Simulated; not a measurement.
# From J_ij to an ordering temperature, by hand: BaMgMnO3

Task: from a short table of exchange couplings for BaMgMnO3, derive the molecular field and what follows from it.

Main program and level: unnamed code; LDA with U = 3.2 eV on Mn d; plane-wave spin-polarised DFT, collinear, default PAW files, exchange couplings from one run's states.

In doubt: couplings from runs with rigid moments are approximate, which bears on exchange couplings and what follows from them.

## 1. The starting structure

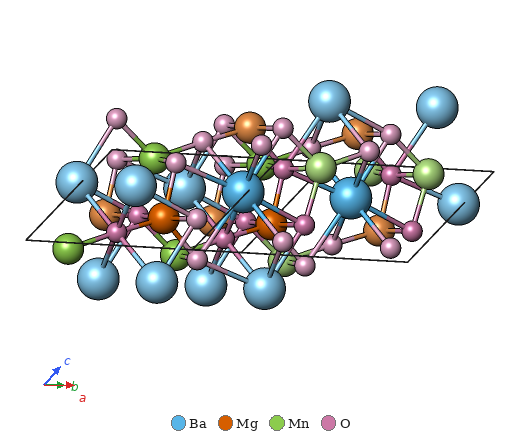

Start, viewed slightly off an axis; barium blue, magnesium orange, manganese green, oxygen pink. Some periodic images of atoms are drawn too.

## 2. The couplings

input.yaml reads:

```yaml
crystal:
  lattice:
    - [5.7646613541, -2.154297386, 0.0]
    - [11.5293227082, 4.308594772, 0.0]
    - [4.6335385981, 2.154297386, 3.4745378567]
  atoms:
    - { symbol: Ba, position: [0.84242191, 0.102699905, 0.6370221] }
    - { symbol: Ba, position: [0.84242191, 0.602699905, 0.6370221] }
    - { symbol: Mg, position: [0.52708393, 0.106958905, 0.31316612] }
    - { symbol: Mg, position: [0.52708393, 0.606958905, 0.31316612] }
    - { symbol: Mn, position: [0.14907371, 0.60721549, 0.93464273], spin: 4.0 }
    - { symbol: Mn, position: [0.14907371, 0.10721549, 0.93464273], spin: -4.0 }
    - { symbol: O, position: [0.34128588, 0.1017277, 0.13783048] }
    - { symbol: O, position: [0.34128588, 0.6017277, 0.13783048] }
    - { symbol: O, position: [0.04148927, 0.857138205, 0.32721286] }
    - { symbol: O, position: [0.04148927, 0.357138205, 0.32721286] }
    - { symbol: O, position: [0.61716836, 0.85852133, 0.9001257] }
    - { symbol: O, position: [0.61716836, 0.35852133, 0.9001257] }
magnetization:
  spin_polarized: true
kpoints:
  mp_grid: { grid: [6, 4, 7] }
  band_path:
    path:
      - [0.0, 0.0, 0.0]
      - [0.0, 0.5, 0.0]
      - [-0.5, -1.0, -0.5]
      - [0.0, 0.0, 0.0]
      - [0.0, 0.5, 0.5]
      - [-0.5, 0.0, 0.0]
      - [0.0, 0.0, 0.0]
    npoints: 11
hamiltonian:
  xc: lda
  hubbard:
    sites: [{ species: Mn, l: d, u_eff: 3.2, starting_ns: occupation_matrices }]
    projectors: ortho-atomic
scf:
  occupations: { method: fermi_dirac, width: 0.05 }
  lower_state_search: "off"
output:
  write_bands: true
  eigenstates:
    nscf_kmesh: { grid: [6, 4, 7] }
    top_band: c106
    exchange_couplings: { magnetic: [{ species: Mn }], moments: constrained }
checkpoint:
  read: ground.run
```

Started as:

```sh
$ dft run input.yaml --threads 4 --pin off --max-ram 8192MiB --backend cpu --events-out ev --progress --plain --runs-dir out
```

Numbers of over 12 decimals in the logs are rounded to 6 here.

Log:

```text
[...]
k-point 1 ↑: bands = [... 49 lower, 8.0633, 8.1748, 8.2797, 9.1602, 11.5151, 12.0479, 12.9417, 13.0021, ... 12 higher]
  k-point 2 ↑: bands = [... 49 lower, 7.8807, 8.0869, 8.2936, 8.9895, 12.4059, 12.6491, 12.9895, 13.1098, ... 12 higher]
  k-point 85 ↓: bands = [... 49 lower, 7.9115, 8.0578, 8.1934, 9.2021, 12.3657, 12.4136, 12.7901, 13.1048, ... 12 higher]
Occupation matrices written to <dir>
[key lines of the parts left out:]
SCF converged after 13 iterations
Magnetization: 0.0000 μB (53.0000 up, 53.0000 down)
Free energy (F): -26385.654937 eV
Fermi energy:    10.175087 eV
```

Run time: 17 min. Hardware: 4 threads of Arm Neoverse V2, shared host; peak memory 3.7 GiB.

This run about the antiferromagnetic state, at constrained moments, gave the couplings below. The convention is E = −Σ J_ij e_i·e_j over ordered pairs of unit vectors, so every pair counts twice and J > 0 favours parallel moments. The Mn atoms that carry the moments see the same couplings, so one of them stands for all; s is +1 for neighbours whose moment is parallel in this state and −1 for opposed ones.

| distance (Å) | neighbours z | s | J (meV) |
| --- | --- | --- | --- |
| 3.65 | 2 | -1 | -8.31 |
| 4.31 | 2 | -1 | -4.97 |

Shells beyond 4.31 Å are left out: from this cut on the running sum stays, over the next shells, within 2.5 % of the sum out to 11.6 Å, so closeness to the program's value is partly built in; the exercise shows the formula.

## 3. Mean-field temperature

In mean field each spin sees h = 2 J₀ m along its own direction, with J₀ = Σ z s J (the 2 comes from counting each pair twice). For classical unit spins m = coth x − 1/x with x = h/k_BT, which is x/3 for small x, so order sets in at k_BT = 2 J₀/3.

| distance (Å) | z × s × J | term (meV) | running J₀ (meV) | 2 J₀/3k_B (K) |
| --- | --- | --- | --- | --- |
| 3.65 | 2 × (-1) × (-8.31) | 16.6 | 16.6 | 129 |
| 4.31 | 2 × (-1) × (-4.97) | 9.94 | 26.6 | 205 |

With k_B = 0.08617 meV/K: T = 2 × 26.56 / (3 × 0.08617) = 205 K. The program, summing all shells, gives 201 K.

## 4. Energies of other orders

The energy of a collinear order is −Σ z s J a spin, with the signs s of that order. Summed by program over every pair out to 11.6 Å, against the free energies of self-consistent runs at a smearing of 0.05 eV (meV a magnetic atom, above «antiferro q=(0,1/2,1/2) +−»; q in fractions of the reciprocal vectors of the smallest cell):

| typed order | from the couplings | self-consistent | largest moment (μB) |
| --- | --- | --- | --- |
| antiferro q=(0,1/2,0) +− | 32.0 | 33.3 | 4.03 |
| antiferro q=(1/2,1/2,0) +− | 52.5 | 54.4 | 4.05 |
| ferro + | 53.8 | 55.8 | 4.05 |

## 5. Outcome

```json
{
 "J₀ from the table": "26.6 meV",
 "mean-field temperature by hand": "205 K",
 "mean-field temperature of the program": "201 K"
}
```

**Reading.** The table gives J₀ = 26.6 meV and a mean-field temperature of 205 K, 2.0 % from the program's value. Summed by distance, the neighbours at 3.65 Å support the order most, with 16.6 meV. The couplings miss the energies of the other orders by up to 4 %; leaving out the last 1 Å of pairs moves the sums by under 0.01 meV. Couplings as large as those listed do not join the spins in all three directions, so the real order hangs on weaker ones, and an isotropic model of layers or chains alone would not order above 0 K. Fluctuations lower the estimate: 58.4 K by Tyablikov, against 201 K in mean field.

What this leaves open: In sibling runs with other settings (the kind of rotation and the Hubbard U; 4 of 4 at rigid moments) the mean-field temperature, where this order stays the lowest by its couplings, runs from 232 to 340 K; it is not, or not firmly, in 1 (U = 0). This exercise is set only for crystals whose listed pairs give the program's mean-field value within 4 %, so that agreement is no test of the method. Temperatures are for classical spins of fixed length. The cell is a computed entry of a database, at its computed volume; whether it is the phase that this substance takes at low temperature was not checked, so the results belong to this structure alone. Left out of this account: 3 Monte Carlo runs that failed a check (kept pairs that miss the full mean field or do not join the spins in all directions, a cold end out of equilibrium, or a doubtful anisotropy). The program's own search for lower states was off in the run that this rests on.

[Logs and program files are shortened in this print: banners, set-up blocks, solver, clock and traceback lines can be left out without a mark of their own.]

[Logs are printed without paths, hosts, clocks, repeated set-up lines and the standing remarks that a program may print on its own settings, such as how far it seeks lower states.]

[Hosts, paths, dates, database ids (printed as entryN), source tags and the programs' standing remarks are cut or masked in the printed files.]

[Where a cell is said to come from a database of computed structures, the database is the Materials Project.]
